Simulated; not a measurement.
**SiNH (triplet): B2PLYP, RPA-PBE over a scan of the distance Si1–N2, 6-31G**

Aim: run SiNH (triplet) with these functionals over a scan of the distance Si1–N2, and hold them against the top wave-function level at the same points.

Program: an electronic-structure code, Gaussian basis. Level of theory: 6-31G, all electrons in the functionals, frozen cores in the correlation of double hybrids and RPA. These are calculated values, not measurements.

The runs, in order: B2PLYP, RPA-PBE, at 1.297 Å; 1.498 Å; 1.651 Å; 1.782 Å; 2.000 Å; 2.259 Å; 2.655 Å; 3.083 Å; 3.634 Å; 4.452 Å; 5.627 Å.

3 further runs of the same task are left out: 2 for a known fault of the program, 1 that didn't finish.

## (1) What is computed

The geometry derives from a PBE0/def2-TZVP stationary point (not a proven minimum). One bond is set to the value named and the two fragments are kept rigid.

3 atoms, charge 0, spin multiplicity 3.

Atoms are counted from 1 here; the program's logs count them from 0.

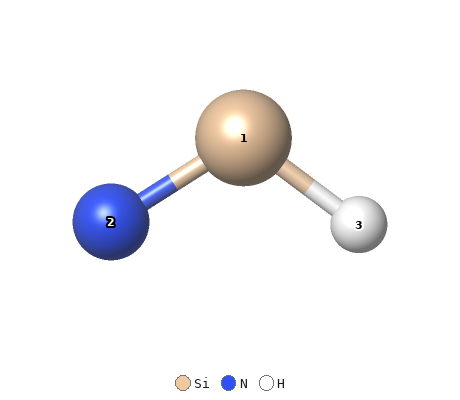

The geometry (silicon light orange, nitrogen blue, hydrogen white); atoms are numbered from 1 in the order of the file.

No dispersion term is added.

The geometry shown and the zero of energy belong to the point 1.651 Å. The yardstick, FCI, and other wave-function levels (R restricted, U unrestricted, valence and pair active spaces) come from earlier runs.

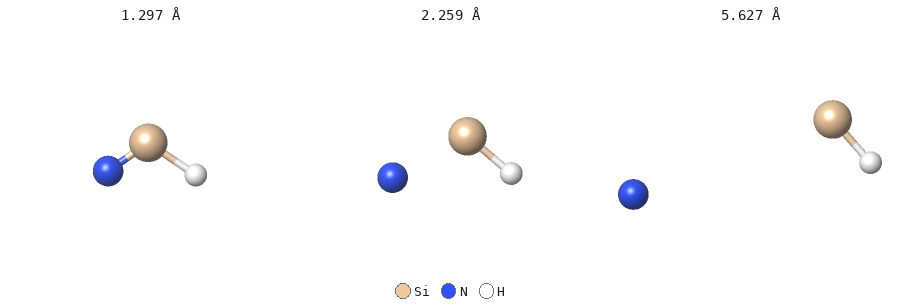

Three points of the scan; sticks are drawn by distance.

## (2) B2PLYP, 1.297 Å

in.yaml reads:

```yaml
crystal:
  periodic: [false, false, false]
  atoms:
    - {symbol: Si, position_ang: [0.000000, -0.082516, 0.401888]}
    - {symbol: N, position_ang: [0.000000, 0.074535, -0.885569]}
    - {symbol: H, position_ang: [0.000000, 1.263494, 1.107876]}
basis:
  gaussian: {orbitals: 6-31G}
magnetization: {spin_polarized: true, initial_magnetization: 2}
hamiltonian: {xc: {name: B2PLYP}}
correlation: {electrons: outside_noble_gas}
```

Started as:

```sh
> dft run in.yaml --threads 1 --pin off --events-out ev --progress --plain --max-ram 4096MiB --backend cpu
```

What it wrote:

```text
Functional definition: B2PLYP
  name "B2PLYP"
  cite "Grimme, J. Chem. Phys. 124, 034108 (2006) doi:10.1063/1.2148954"
  cite "Becke, Phys. Rev. A 38, 3098 (1988) doi:10.1103/PhysRevA.38.3098"
  cite "Lee, Yang & Parr, Phys. Rev. B 37, 785 (1988) doi:10.1103/PhysRevB.37.785"
  parameter a = 0.53
  parameter c = 0.27
  exchange = (1 - a)*b88_x + a*exact_x
  correlation = (1 - c)*lyp_c + c*(mp2_os + mp2_ss)
307 factors; integrals over basis functions are off by at most 2.0e-4 eV
mean field evaluation 1: about -9357.9131 eV, gradient 3.7e1 eV
mean field evaluation 2: about -9357.9178 eV, gradient 3.7e1 eV
mean field evaluation 4: about -9365.0351 eV, gradient 2.6e0 eV
mean field evaluation 8: about -9365.2039 eV, gradient 1.7e-1 eV
mean field evaluation 16: about -9365.2070 eV, gradient 9.0e-4 eV
mean field -9365.20704313 eV, -344.1650108698 hartree, gradient 3.7e-6 eV, S^2 2.027424; 2 other end points of the search recorded, 0 dependent functions left out
6 core orbitals not correlated: weight in the atoms' cores, before any rotation towards them, 1.000 or more for the frozen orbitals, at most 0.000 for the correlated occupied ones
reference -9365.20715198 eV, -344.1650148699 hartree; 6, 4 occupied and 12, 14 virtual orbitals, 307 factors
second order -4.63552319 eV of doubles, -0.00000000 eV of singles
Total energy: -9366.45874324 eV, -344.2110100004 hartree
```

Wall time 0.82 s (1 thread of AMD EPYC 7R13, shared host).

From the report: ⟨S²⟩ of the determinant 2.027 (pure triplet: 2.00).

## (3) B2PLYP, 1.498 Å

in.yaml reads:

```yaml
crystal:
  periodic: [false, false, false]
  atoms:
    - {symbol: Si, position_ang: [0.000000, -0.090426, 0.466728]}
    - {symbol: N, position_ang: [0.000000, 0.090964, -1.020249]}
    - {symbol: H, position_ang: [0.000000, 1.255584, 1.172716]}
basis:
  gaussian: {orbitals: 6-31G}
magnetization: {spin_polarized: true, initial_magnetization: 2}
hamiltonian: {xc: {name: B2PLYP}}
correlation: {electrons: outside_noble_gas}
```

The command is unchanged.

What it wrote, cut to the lines that bear on the results:

```text
Functional definition: B2PLYP
  name "B2PLYP"
  cite "Grimme, J. Chem. Phys. 124, 034108 (2006) doi:10.1063/1.2148954"
  cite "Becke, Phys. Rev. A 38, 3098 (1988) doi:10.1103/PhysRevA.38.3098"
  cite "Lee, Yang & Parr, Phys. Rev. B 37, 785 (1988) doi:10.1103/PhysRevB.37.785"
[...]
305 factors; integrals over basis functions are off by at most 2.0e-4 eV
[...]
mean field -9369.33190761 eV, -344.3165968434 hartree, gradient 4.3e-6 eV, S^2 2.042275; 4 other end points of the search recorded, 0 dependent functions left out
6 core orbitals not correlated: weight in the atoms' cores, before any rotation towards them, 1.000 or more for the frozen orbitals, at most 0.000 for the correlated occupied ones
reference -9369.33201768 eV, -344.3166008883 hartree; 6, 4 occupied and 12, 14 virtual orbitals, 305 factors
second order -5.06473066 eV of doubles, -0.00000000 eV of singles
Total energy: -9370.69949496 eV, -344.3668547514 hartree
```

Run time: 1.2 s. Hardware: 1 thread of AMD EPYC 7R13, shared host.

From the report: ⟨S²⟩ of the determinant 2.042 (pure triplet: 2.00).

## (4) B2PLYP, 1.651 Å

in.yaml reads:

```yaml
crystal:
  periodic: [false, false, false]
  atoms:
    - {symbol: Si, position_ang: [0.000000, -0.096456, 0.516159]}
    - {symbol: N, position_ang: [0.000000, 0.103488, -1.122923]}
    - {symbol: H, position_ang: [0.000000, 1.249554, 1.222147]}
basis:
  gaussian: {orbitals: 6-31G}
magnetization: {spin_polarized: true, initial_magnetization: 2}
hamiltonian: {xc: {name: B2PLYP}}
correlation: {electrons: outside_noble_gas}
```

Launched as before.

What it wrote, cut to the lines that bear on the results:

```text
Functional definition: B2PLYP
  name "B2PLYP"
  cite "Grimme, J. Chem. Phys. 124, 034108 (2006) doi:10.1063/1.2148954"
  cite "Becke, Phys. Rev. A 38, 3098 (1988) doi:10.1103/PhysRevA.38.3098"
  cite "Lee, Yang & Parr, Phys. Rev. B 37, 785 (1988) doi:10.1103/PhysRevB.37.785"
[...]
304 factors; integrals over basis functions are off by at most 2.1e-4 eV
[...]
mean field -9370.30889048 eV, -344.3525003017 hartree, gradient 2.6e-6 eV, S^2 2.126196; 6 other end points of the search recorded, 0 dependent functions left out
6 core orbitals not correlated: weight in the atoms' cores, before any rotation towards them, 1.000 or more for the frozen orbitals, at most 0.000 for the correlated occupied ones
reference -9370.30900067 eV, -344.3525043511 hartree; 6, 4 occupied and 12, 14 virtual orbitals, 304 factors
second order -4.82707485 eV of doubles, -0.00000000 eV of singles
Total energy: -9371.61231088 eV, -344.4004001180 hartree
```

Run time: 2.1 s. Hardware: 1 thread of AMD EPYC 7R13, shared host.

From the report: ⟨S²⟩ of the determinant 2.126 (pure triplet: 2.00).

## (5) B2PLYP, 1.782 Å

in.yaml reads:

```yaml
crystal:
  periodic: [false, false, false]
  atoms:
    - {symbol: Si, position_ang: [0.000000, -0.101602, 0.558344]}
    - {symbol: N, position_ang: [0.000000, 0.114177, -1.210544]}
    - {symbol: H, position_ang: [0.000000, 1.244408, 1.264332]}
basis:
  gaussian: {orbitals: 6-31G}
magnetization: {spin_polarized: true, initial_magnetization: 2}
hamiltonian: {xc: {name: B2PLYP}}
correlation: {electrons: outside_noble_gas}
```

Same command.

What it wrote, cut to the lines that bear on the results:

```text
Functional definition: B2PLYP
  name "B2PLYP"
  cite "Grimme, J. Chem. Phys. 124, 034108 (2006) doi:10.1063/1.2148954"
  cite "Becke, Phys. Rev. A 38, 3098 (1988) doi:10.1103/PhysRevA.38.3098"
  cite "Lee, Yang & Parr, Phys. Rev. B 37, 785 (1988) doi:10.1103/PhysRevB.37.785"
[...]
304 factors; integrals over basis functions are off by at most 2.1e-4 eV
[...]
mean field -9370.61053983 eV, -344.3635857108 hartree, gradient 3.7e-6 eV, S^2 2.217098; 8 other end points of the search recorded, 0 dependent functions left out
6 core orbitals not correlated: weight in the atoms' cores, before any rotation towards them, 1.000 or more for the frozen orbitals, at most 0.000 for the correlated occupied ones
reference -9370.61065203 eV, -344.3635898342 hartree; 6, 4 occupied and 12, 14 virtual orbitals, 304 factors
second order -3.79338010 eV of doubles, -0.00000000 eV of singles
Total energy: -9371.63486466 eV, -344.4012289540 hartree
```

Run time: 3 s. Hardware: 1 thread of AMD EPYC 7R13, shared host.

From the report: ⟨S²⟩ of the determinant 2.217 (pure triplet: 2.00).

From 1.651 Å: -0.5 kcal/mol.

## (6) B2PLYP, 2.000 Å

in.yaml reads:

```yaml
crystal:
  periodic: [false, false, false]
  atoms:
    - {symbol: Si, position_ang: [0.000000, -0.110180, 0.628668]}
    - {symbol: N, position_ang: [0.000000, 0.131995, -1.356616]}
    - {symbol: H, position_ang: [0.000000, 1.235830, 1.334656]}
basis:
  gaussian: {orbitals: 6-31G}
magnetization: {spin_polarized: true, initial_magnetization: 2}
hamiltonian: {xc: {name: B2PLYP}}
correlation: {electrons: outside_noble_gas}
```

The command is unchanged.

What it wrote, cut to the lines that bear on the results:

```text
Functional definition: B2PLYP
  name "B2PLYP"
  cite "Grimme, J. Chem. Phys. 124, 034108 (2006) doi:10.1063/1.2148954"
  cite "Becke, Phys. Rev. A 38, 3098 (1988) doi:10.1103/PhysRevA.38.3098"
  cite "Lee, Yang & Parr, Phys. Rev. B 37, 785 (1988) doi:10.1103/PhysRevB.37.785"
[...]
304 factors; integrals over basis functions are off by at most 2.1e-4 eV
[...]
mean field -9370.58045794 eV, -344.3624802217 hartree, gradient 1.8e-6 eV, S^2 2.215152; 9 other end points of the search recorded, 0 dependent functions left out
6 core orbitals not correlated: weight in the atoms' cores, before any rotation towards them, 1.000 or more for the frozen orbitals, at most 0.000 for the correlated occupied ones
reference -9370.58057177 eV, -344.3624844050 hartree; 6, 4 occupied and 12, 14 virtual orbitals, 304 factors
second order -3.51632207 eV of doubles, -0.00000000 eV of singles
Total energy: -9371.52997873 eV, -344.3973744672 hartree
```

Wall time 3.3 s (1 thread of AMD EPYC 7R13, shared host).

From the report: ⟨S²⟩ of the determinant 2.215 (pure triplet: 2.00).

From 1.651 Å: +1.9 kcal/mol.

## (7) B2PLYP, 2.259 Å

in.yaml reads:

```yaml
crystal:
  periodic: [false, false, false]
  atoms:
    - {symbol: Si, position_ang: [0.000000, -0.120372, 0.712219]}
    - {symbol: N, position_ang: [0.000000, 0.153165, -1.530159]}
    - {symbol: H, position_ang: [0.000000, 1.225638, 1.418207]}
basis:
  gaussian: {orbitals: 6-31G}
magnetization: {spin_polarized: true, initial_magnetization: 2}
hamiltonian: {xc: {name: B2PLYP}}
correlation: {electrons: outside_noble_gas}
```

Launched as before.

What it wrote, cut to the lines that bear on the results:

```text
Functional definition: B2PLYP
  name "B2PLYP"
  cite "Grimme, J. Chem. Phys. 124, 034108 (2006) doi:10.1063/1.2148954"
  cite "Becke, Phys. Rev. A 38, 3098 (1988) doi:10.1103/PhysRevA.38.3098"
  cite "Lee, Yang & Parr, Phys. Rev. B 37, 785 (1988) doi:10.1103/PhysRevB.37.785"
[...]
304 factors; integrals over basis functions are off by at most 2.1e-4 eV
[...]
mean field -9370.14996791 eV, -344.3466600050 hartree, gradient 4.4e-6 eV, S^2 2.287117; 8 other end points of the search recorded, 0 dependent functions left out
6 core orbitals not correlated: weight in the atoms' cores, before any rotation towards them, 1.000 or more for the frozen orbitals, at most 0.000 for the correlated occupied ones
reference -9370.15008241 eV, -344.3466642127 hartree; 6, 4 occupied and 12, 14 virtual orbitals, 304 factors
second order -3.35379547 eV of doubles, -0.00000000 eV of singles
Total energy: -9371.05560719 eV, -344.3799416345 hartree
```

Wall time 3.1 s (1 thread of AMD EPYC 7R13, shared host).

From the report: ⟨S²⟩ of the determinant 2.287 (pure triplet: 2.00).

From 1.651 Å: +12.8 kcal/mol.

## (8) B2PLYP, 2.655 Å

in.yaml reads:

```yaml
crystal:
  periodic: [false, false, false]
  atoms:
    - {symbol: Si, position_ang: [0.000000, -0.135955, 0.839964]}
    - {symbol: N, position_ang: [0.000000, 0.185533, -1.795500]}
    - {symbol: H, position_ang: [0.000000, 1.210055, 1.545952]}
basis:
  gaussian: {orbitals: 6-31G}
magnetization: {spin_polarized: true, initial_magnetization: 2}
hamiltonian: {xc: {name: B2PLYP}}
correlation: {electrons: outside_noble_gas}
```

Same command.

What it wrote, cut to the lines that bear on the results:

```text
Functional definition: B2PLYP
  name "B2PLYP"
  cite "Grimme, J. Chem. Phys. 124, 034108 (2006) doi:10.1063/1.2148954"
  cite "Becke, Phys. Rev. A 38, 3098 (1988) doi:10.1103/PhysRevA.38.3098"
  cite "Lee, Yang & Parr, Phys. Rev. B 37, 785 (1988) doi:10.1103/PhysRevB.37.785"
[...]
304 factors; integrals over basis functions are off by at most 2.1e-4 eV
[...]
mean field -9369.71446318 eV, -344.3306555011 hartree, gradient 1.5e-6 eV, S^2 2.627902; 8 other end points of the search recorded, 0 dependent functions left out
6 core orbitals not correlated: weight in the atoms' cores, before any rotation towards them, 1.000 or more for the frozen orbitals, at most 0.000 for the correlated occupied ones
reference -9369.71457901 eV, -344.3306597581 hartree; 6, 4 occupied and 12, 14 virtual orbitals, 304 factors
second order -2.53334986 eV of doubles, -0.00000000 eV of singles
Total energy: -9370.39858348 eV, -344.3557964585 hartree
```

Run time: 2.5 s. Hardware: 1 thread of AMD EPYC 7R13, shared host.

From the report: ⟨S²⟩ of the determinant 2.628 (pure triplet: 2.00). The determinant is far from a pure spin state, so its energy mixes those of several spin states (harmless only where they are near-degenerate, as at dissociation).

From 1.651 Å: +28.0 kcal/mol.

## (9) B2PLYP, 3.083 Å

in.yaml reads:

```yaml
crystal:
  periodic: [false, false, false]
  atoms:
    - {symbol: Si, position_ang: [0.000000, -0.152797, 0.978032]}
    - {symbol: N, position_ang: [0.000000, 0.220516, -2.082283]}
    - {symbol: H, position_ang: [0.000000, 1.193213, 1.684020]}
basis:
  gaussian: {orbitals: 6-31G}
magnetization: {spin_polarized: true, initial_magnetization: 2}
hamiltonian: {xc: {name: B2PLYP}}
correlation: {electrons: outside_noble_gas}
```

The command is unchanged.

What it wrote, cut to the lines that bear on the results:

```text
Functional definition: B2PLYP
  name "B2PLYP"
  cite "Grimme, J. Chem. Phys. 124, 034108 (2006) doi:10.1063/1.2148954"
  cite "Becke, Phys. Rev. A 38, 3098 (1988) doi:10.1103/PhysRevA.38.3098"
  cite "Lee, Yang & Parr, Phys. Rev. B 37, 785 (1988) doi:10.1103/PhysRevB.37.785"
[...]
304 factors; integrals over basis functions are off by at most 2.1e-4 eV
[...]
mean field -9369.58211660 eV, -344.3257918543 hartree, gradient 5.7e-6 eV, S^2 2.868253; 8 other end points of the search recorded, 0 dependent functions left out
6 core orbitals not correlated: weight in the atoms' cores, before any rotation towards them, 1.000 or more for the frozen orbitals, at most 0.000 for the correlated occupied ones
reference -9369.58223578 eV, -344.3257962341 hartree; 6, 4 occupied and 12, 14 virtual orbitals, 304 factors
second order -2.13457272 eV of doubles, -0.00000000 eV of singles
Total energy: -9370.15857042 eV, -344.3469761412 hartree
```

It took 3 s on 1 thread of AMD EPYC 7R13, shared host.

From the report: ⟨S²⟩ of the determinant 2.868 (pure triplet: 2.00). The determinant is far from a pure spin state, so its energy mixes those of several spin states (harmless only where they are near-degenerate, as at dissociation).

From 1.651 Å: +33.5 kcal/mol.

## (10) B2PLYP, 3.634 Å

in.yaml reads:

```yaml
crystal:
  periodic: [false, false, false]
  atoms:
    - {symbol: Si, position_ang: [0.000000, -0.174480, 1.155779]}
    - {symbol: N, position_ang: [0.000000, 0.265553, -2.451482]}
    - {symbol: H, position_ang: [0.000000, 1.171530, 1.861767]}
basis:
  gaussian: {orbitals: 6-31G}
magnetization: {spin_polarized: true, initial_magnetization: 2}
hamiltonian: {xc: {name: B2PLYP}}
correlation: {electrons: outside_noble_gas}
```

Launched as before.

What it wrote, cut to the lines that bear on the results:

```text
Functional definition: B2PLYP
  name "B2PLYP"
  cite "Grimme, J. Chem. Phys. 124, 034108 (2006) doi:10.1063/1.2148954"
  cite "Becke, Phys. Rev. A 38, 3098 (1988) doi:10.1103/PhysRevA.38.3098"
  cite "Lee, Yang & Parr, Phys. Rev. B 37, 785 (1988) doi:10.1103/PhysRevB.37.785"
[...]
304 factors; integrals over basis functions are off by at most 2.1e-4 eV
[...]
mean field -9369.52355134 eV, -344.3236396204 hartree, gradient 9.0e-9 eV, S^2 2.967253; 5 other end points of the search recorded, 0 dependent functions left out
6 core orbitals not correlated: weight in the atoms' cores, before any rotation towards them, 1.000 or more for the frozen orbitals, at most 0.000 for the correlated occupied ones
reference -9369.52367015 eV, -344.3236439868 hartree; 6, 4 occupied and 12, 14 virtual orbitals, 304 factors
second order -1.98631360 eV of doubles, -0.00000000 eV of singles
Total energy: -9370.05997482 eV, -344.3433528200 hartree
```

Wall time 2 s (1 thread of AMD EPYC 7R13, shared host).

From the report: ⟨S²⟩ of the determinant 2.967 (pure triplet: 2.00). The determinant is far from a pure spin state, so its energy mixes those of several spin states (harmless only where they are near-degenerate, as at dissociation).

From 1.651 Å: +35.8 kcal/mol.

## (11) B2PLYP, 4.452 Å

in.yaml reads:

```yaml
crystal:
  periodic: [false, false, false]
  atoms:
    - {symbol: Si, position_ang: [0.000000, -0.206669, 1.419656]}
    - {symbol: N, position_ang: [0.000000, 0.332414, -2.999585]}
    - {symbol: H, position_ang: [0.000000, 1.139341, 2.125644]}
basis:
  gaussian: {orbitals: 6-31G}
magnetization: {spin_polarized: true, initial_magnetization: 2}
hamiltonian: {xc: {name: B2PLYP}}
correlation: {electrons: outside_noble_gas}
```

The command is unchanged.

What it wrote, cut to the lines that bear on the results:

```text
Functional definition: B2PLYP
  name "B2PLYP"
  cite "Grimme, J. Chem. Phys. 124, 034108 (2006) doi:10.1063/1.2148954"
  cite "Becke, Phys. Rev. A 38, 3098 (1988) doi:10.1103/PhysRevA.38.3098"
  cite "Lee, Yang & Parr, Phys. Rev. B 37, 785 (1988) doi:10.1103/PhysRevB.37.785"
[...]
304 factors; integrals over basis functions are off by at most 2.8e-4 eV
[...]
mean field -9369.49302084 eV, -344.3225176453 hartree, gradient 4.1e-7 eV, S^2 2.999378; 5 other end points of the search recorded, 0 dependent functions left out
6 core orbitals not correlated: weight in the atoms' cores, before any rotation towards them, 1.000 or more for the frozen orbitals, at most 0.000 for the correlated occupied ones
reference -9369.49315206 eV, -344.3225224677 hartree; 6, 4 occupied and 12, 14 virtual orbitals, 304 factors
second order -1.93828340 eV of doubles, -0.00000000 eV of singles
Total energy: -9370.01648858 eV, -344.3417547299 hartree
```

It took 1.8 s on 1 thread of AMD EPYC 7R13, shared host.

From the report: ⟨S²⟩ of the determinant 2.999 (pure triplet: 2.00). The determinant is far from a pure spin state, so its energy mixes those of several spin states (harmless only where they are near-degenerate, as at dissociation).

From 1.651 Å: +36.8 kcal/mol.

## (12) B2PLYP, 5.627 Å

in.yaml reads:

```yaml
crystal:
  periodic: [false, false, false]
  atoms:
    - {symbol: Si, position_ang: [0.000000, -0.675790, 1.626536]}
    - {symbol: N, position_ang: [0.000000, 0.005571, -3.959060]}
    - {symbol: H, position_ang: [0.000000, 0.670220, 2.332524]}
basis:
  gaussian: {orbitals: 6-31G}
magnetization: {spin_polarized: true, initial_magnetization: 2}
hamiltonian: {xc: {name: B2PLYP}}
correlation: {electrons: outside_noble_gas}
```

Launched as before.

What it wrote, cut to the lines that bear on the results:

```text
Functional definition: B2PLYP
  name "B2PLYP"
  cite "Grimme, J. Chem. Phys. 124, 034108 (2006) doi:10.1063/1.2148954"
  cite "Becke, Phys. Rev. A 38, 3098 (1988) doi:10.1103/PhysRevA.38.3098"
  cite "Lee, Yang & Parr, Phys. Rev. B 37, 785 (1988) doi:10.1103/PhysRevB.37.785"
[...]
304 factors; integrals over basis functions are off by at most 2.1e-4 eV
[...]
mean field -9369.48327557 eV, -344.3221595133 hartree, gradient 2.5e-10 eV, S^2 3.004094; 6 other end points of the search recorded, 0 dependent functions left out
6 core orbitals not correlated: weight in the atoms' cores, before any rotation towards them, 1.000 or more for the frozen orbitals, at most 0.000 for the correlated occupied ones
reference -9369.48341605 eV, -344.3221646758 hartree; 6, 4 occupied and 12, 14 virtual orbitals, 304 factors
second order -1.92908402 eV of doubles, -0.00000000 eV of singles
Total energy: -9370.00426874 eV, -344.3413056590 hartree
```

It took 4.3 s on 1 thread of AMD EPYC 7R13, shared host.

From the report: ⟨S²⟩ of the determinant 3.004 (pure triplet: 2.00). The determinant is far from a pure spin state, so its energy mixes those of several spin states (harmless only where they are near-degenerate, as at dissociation).

From 1.651 Å: +37.1 kcal/mol.

## (13) RPA-PBE, 1.297 Å

in.yaml reads:

```yaml
crystal:
  periodic: [false, false, false]
  atoms:
    - {symbol: Si, position_ang: [0.000000, -0.082516, 0.401888]}
    - {symbol: N, position_ang: [0.000000, 0.074535, -0.885569]}
    - {symbol: H, position_ang: [0.000000, 1.263494, 1.107876]}
basis:
  gaussian: {orbitals: 6-31G}
magnetization: {spin_polarized: true, initial_magnetization: 2}
hamiltonian: {xc: {name: PBE}}
correlation: {method: rpa, electrons: outside_noble_gas}
```

The command is unchanged.

What it wrote, cut to the lines that bear on the results:

```text
Functional definition: PBE
  name "PBE"
  cite "Perdew, Burke & Ernzerhof, Phys. Rev. Lett. 77, 3865 (1996) doi:10.1103/PhysRevLett.77.3865"
  parent pbe
[...]
307 factors; integrals over basis functions are off by at most 2.0e-4 eV
[...]
mean field -9366.38920173 eV, -344.2084543970 hartree, gradient 2.5e-6 eV, S^2 2.007162; 3 other end points of the search recorded, 0 dependent functions left out
6 core orbitals not correlated: weight in the atoms' cores, before any rotation towards them, 0.999 or more for the frozen orbitals, at most 0.001 for the correlated occupied ones
reference -9347.86620462 eV, -343.5277468086 hartree; 6, 4 occupied and 12, 14 virtual orbitals, 307 factors
Total energy: -9354.37723556 eV, -343.7670227824 hartree
```

It took 1.3 s on 1 thread of AMD EPYC 7R13, shared host.

From the report: ⟨S²⟩ of the determinant 2.007 (pure triplet: 2.00).

(Continued in part 2 of 2.)
